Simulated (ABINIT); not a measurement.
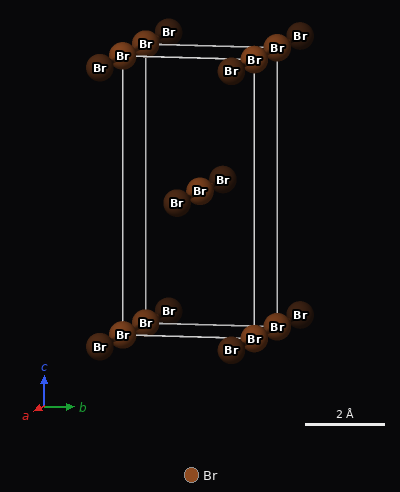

Fig. 1: The structure as given in the input (ball-and-stick view of the cell 2 times as large as that of the calculation, set on its symmetry axes, seen slightly off an axis; neighbours outside the cell are drawn fainter). An atom can appear more than once, as a periodic image.

**Br: optical-spectrum calculation (part 1 of 2)**

Br (Immm, 1 atom in the cell), computed with Kohn-Sham DFT of a periodic cell, LDA, PseudoDojo NC SR LDA v0.4.1 standard, no spin polarisation (ABINIT 10.8.3).

The structure derives from a Materials Project entry.

**The input**
```
# Datasets
ndtset 3

# Pseudopotentials
pp_dirpath "./"
pseudos "Br.upf"

# Structure
structure "poscar:POSCAR"
natom 1
chkprim 0
chksymtnons 0
tolsym 1.0e-6

# Plane-wave basis
ecut 9.0

# k points
ngkpt 14 14 14
nshiftk 1
shiftk 0.0 0.0 0.0
istwfk *1

# Exchange and correlation
ixc 7

# Bands and occupations
occopt 3
tsmear 0.00183747

# SCF cycle
nstep 80
diemac 1.0

# Output
iomode 3
prteig 0
prtebands 0

# Dataset 1: ground state
nband1 8
tolvrs1 1.0e-12
prtden1 1
prtwf1 0
kptopt1 1

# Dataset 2: empty bands at fixed density
iscf2 -3
getden2 1
nband2 16
nbdbuf2 4
tolwfr2 1.0e-12
nstep2 120
prtden2 0
kptopt2 1

# Dataset 3: wave functions and velocity matrix elements in the full zone
optdriver3 8
wfk_task3 "wfk_optics_fullbz"
getwfk3 2
nband3 12
kptopt3 1
prtevk3 1
inclvkb3 2
```

**File POSCAR**
```
Br
1.0
   -1.2867684050      1.7199972000      3.5779911600
    1.2867684050     -1.7199972000      3.5779911600
    1.2867684050      1.7199972000     -3.5779911600
Br
1
Direct
    0.0000000000      0.0000000000      0.0000000000  Br
```

**File optic.abi**
```
&FILES
 ddkfile_1 = 'runo_DS3_1_EVK.nc',
 ddkfile_2 = 'runo_DS3_2_EVK.nc',
 ddkfile_3 = 'runo_DS3_3_EVK.nc',
 wfkfile = 'runo_DS3_WFK.nc'
/
&PARAMETERS
 broadening = 0.007350,
 domega = 0.002,
 maxomega = 0.8,
 scissor = 0.000000,
 tolerance = 0.002
/
&COMPUTATIONS
 num_lin_comp = 3,
 lin_comp = 11,22,33,
 num_nonlin_comp = 0
/
```

Run on 1 thread of Arm Neoverse V2, 24 GiB of memory available, shared host.

Command:
```bash
abinit run.abi > log 2>&1
optic optic.abi > optic.log 2>&1
```

**The program's output**
```
.Version 10.8.3 of ABINIT
 DATASET    1 : space group Im m m (# 71); Bravais oI (body-center ortho.)
================================================================================
 Values of the parameters that define the memory need for DATASET  1.
     intxc =       0    ionmov =       0      iscf =       7    lmnmax =       6
     lnmax =       6     mgfft =      24  mpssoang =       3    mqgrid =    3001
     natom =       1  nloc_mem =       1    nspden =       1   nspinor =       1
    nsppol =       1      nsym =       8    n1xccc =    2501    ntypat =       1
    occopt =       3   xclevel =       1
       mpw =         285          nfft =       13824          nkpt =         428
================================================================================
================================================================================

 DATASET    2 : space group Im m m (# 71); Bravais oI (body-center ortho.)
================================================================================
 Values of the parameters that define the memory need for DATASET  2.
     intxc =       0    ionmov =       0      iscf =      -3    lmnmax =       6
     lnmax =       6     mgfft =      24  mpssoang =       3    mqgrid =    3001
     natom =       1  nloc_mem =       1    nspden =       1   nspinor =       1
    nsppol =       1      nsym =       8    n1xccc =    2501    ntypat =       1
    occopt =       3   xclevel =       1
       mpw =         285          nfft =       13824          nkpt =         428
================================================================================
================================================================================

 DATASET    3 : space group Im m m (# 71); Bravais oI (body-center ortho.)
================================================================================
 Values of the parameters that define the memory need for DATASET  3.
     intxc =       0    ionmov =       0      iscf =       7    lmnmax =       6
     lnmax =       6     mgfft =      24  mpssoang =       3    mqgrid =    3001
     natom =       1  nloc_mem =       1    nspden =       1   nspinor =       1
    nsppol =       1      nsym =       8    n1xccc =    2501    ntypat =       1
    occopt =       3   xclevel =       1
       mpw =         285          nfft =       13824          nkpt =         428
================================================================================
================================================================================

--------------------------------------------------------------------------------
------------- Echo of variables that govern the present computation ------------
--------------------------------------------------------------------------------
 -outvars: echo values of preprocessed input variables --------
            acell      1.0000000000E+00  1.0000000000E+00  1.0000000000E+00 Bohr
              amu      7.99040000E+01
          chkprim           0
      chksymtnons           0
           diemac      1.00000000E+00
             ecut      9.00000000E+00 Hartree
           getden1          0
           getden2          1
           getden3          0
           getwfk1          0
           getwfk2          0
           getwfk3          2
             iscf1          7
             iscf2         -3
             iscf3          7
                       outvar_i_n : Printing only first  50 k-points.
              ixc           7
           jdtset        1    2    3
                       outvar_i_n : Printing only first  50 k-points.
         kptrlatt       14    0    0      0   14    0      0    0   14
          kptrlen      6.80859164E+01
            natom           1
            nband1          8
            nband2         16
            nband3         12
           nbdbuf1          0
           nbdbuf2          4
           nbdbuf3          0
           ndtset           3
            ngfft          24      24      24
             nkpt         428
            nstep1         80
            nstep2        120
            nstep3         80
             nsym           8
           ntypat           1
                       prtocc : prtvol=0, do not print more k-points.
                       prtocc : prtvol=0, do not print more k-points.
                       prtocc : prtvol=0, do not print more k-points.
           occopt           3
        optdriver1          0
        optdriver2          0
        optdriver3          8
           prtden1          1
           prtden2          0
           prtden3          1
        prtebands           0
           prteig           0
           prtevk1          0
           prtevk2          0
           prtevk3          1
            prtwf1          0
            prtwf2          1
            prtwf3          1
            rprim     -2.4316398729E+00  3.2503236453E+00  6.7614233733E+00
                       2.4316398729E+00 -3.2503236453E+00  6.7614233733E+00
                       2.4316398729E+00  3.2503236453E+00 -6.7614233733E+00
          spgroup          71
           tolsym      1.00000000E-06
           tolvrs1     1.00000000E-12
           tolvrs2     0.00000000E+00
           tolvrs3     0.00000000E+00
           tolwfr1     0.00000000E+00
           tolwfr2     1.00000000E-12
           tolwfr3     0.00000000E+00
           tsmear      1.83747000E-03 Hartree
            typat      1
         wfk_task1          0
         wfk_task2          0
         wfk_task3          7
                       outvars : Printing only first  50 k-points.
            znucl       35.00000

================================================================================

 chkinp: Checking input parameters for consistency, jdtset=   1.

 chkinp: Checking input parameters for consistency, jdtset=   2.

 chkinp: Checking input parameters for consistency, jdtset=   3.

================================================================================
== DATASET  1 ==================================================================

--- !DatasetInfo
iteration_state: {dtset: 1, }
dimensions: {natom: 1, nkpt: 428, mband: 8, nsppol: 1, nspinor: 1, nspden: 1, mpw: 285, }
cutoff_energies: {ecut:   9.0, pawecutdg:  -1.0, }
electrons: {nelect:   7.00000000E+00, charge:   0.00000000E+00, occopt:   3.00000000E+00, tsmear:   1.83747000E-03, }
meta: {optdriver: 0, ionmov: 0, optcell: 0, iscf: 7, paral_kgb: 0, }
...

 Exchange-correlation functional for the present dataset will be:
  LDA: Perdew-Wang 92 LSD fit to Ceperley-Alder data - ixc=7
  J.P.Perdew and Y.Wang, PRB 45, 13244 (1992)

 Real(R)+Recip(G) space primitive vectors, cartesian coordinates (Bohr,Bohr^-1):
 R(1)= -2.4316399  3.2503236  6.7614234  G(1)=  0.0000000  0.1538308  0.0739489
 R(2)=  2.4316399 -3.2503236  6.7614234  G(2)=  0.2056226  0.0000000  0.0739489
 R(3)=  2.4316399  3.2503236 -6.7614234  G(3)=  0.2056226  0.1538308  0.0000000
 Unit cell volume ucvol=  2.1375879E+02 bohr^3
 Angles (23,13,12)=  1.44082072E+02  1.31320553E+02  6.19573136E+01 degrees

 getcut: wavevector=  0.0000  0.0000  0.0000  ngfft=  24  24  24
         ecut(hartree)=      9.000   => boxcut(ratio)=   2.25550

 getcut : COMMENT -
  Note that boxcut > 2.2 ; recall that boxcut=Gcut(box)/Gcut(sphere) = 2
  is sufficient for exact treatment of convolution.
  Such a large boxcut is a waste : you could raise ecut
  e.g. ecut=   11.446378 Hartrees makes boxcut=2

--- Pseudopotential description ------------------------------------------------
- pspini: atom type   1  psp file is ./Br.upf
  35.00000   7.00000  180309                  znucl, zion, pspdat
12 -1012 2 -1 1084                            pspcod,pspxc,lmax,lloc,mmax
     nproj     2     2     2

   7.16925787E+01                                ecore*ucvol(ha*bohr**3)
--------------------------------------------------------------------------------

================================================================================

--- !BeginCycle
iteration_state: {dtset: 1, }
solver: {iscf: 7, nstep: 80, nline: 4, wfoptalg: 0, }
tolerances: {tolvrs: 1.00E-12, }
...

     iter   Etot(hartree)      deltaE(h)  residm     vres2
 ETOT  1  -15.723264876191    -1.572E+01 4.562E-02 4.786E+00
 ETOT  2  -15.726231630260    -2.967E-03 1.551E-02 2.088E+00
 ETOT  3  -15.726950699820    -7.191E-04 9.545E-04 9.730E-03
 ETOT  4  -15.726954763935    -4.064E-06 4.351E-04 9.311E-04
 ETOT  5  -15.726955091089    -3.272E-07 2.481E-04 4.844E-07
 ETOT  6  -15.726955091307    -2.178E-10 1.357E-04 4.240E-08
 ETOT  7  -15.726955091331    -2.334E-11 1.351E-04 3.875E-11
 ETOT  8  -15.726955091331     3.553E-15 7.428E-05 4.008E-13

 At SCF step    8       vres2   =  4.01E-13 < tolvrs=  1.00E-12 =>converged.

 Cartesian components of stress tensor (hartree/bohr^3)
  sigma(1 1)=  6.40156627E-04  sigma(3 2)=  0.00000000E+00
  sigma(2 2)=  6.99948449E-04  sigma(3 1)=  0.00000000E+00
  sigma(3 3)=  6.51902699E-04  sigma(2 1)=  0.00000000E+00
```

Cost: the ABINIT run behind this needed 64 s on one thread of Arm Neoverse V2. The machine was shared with other jobs.
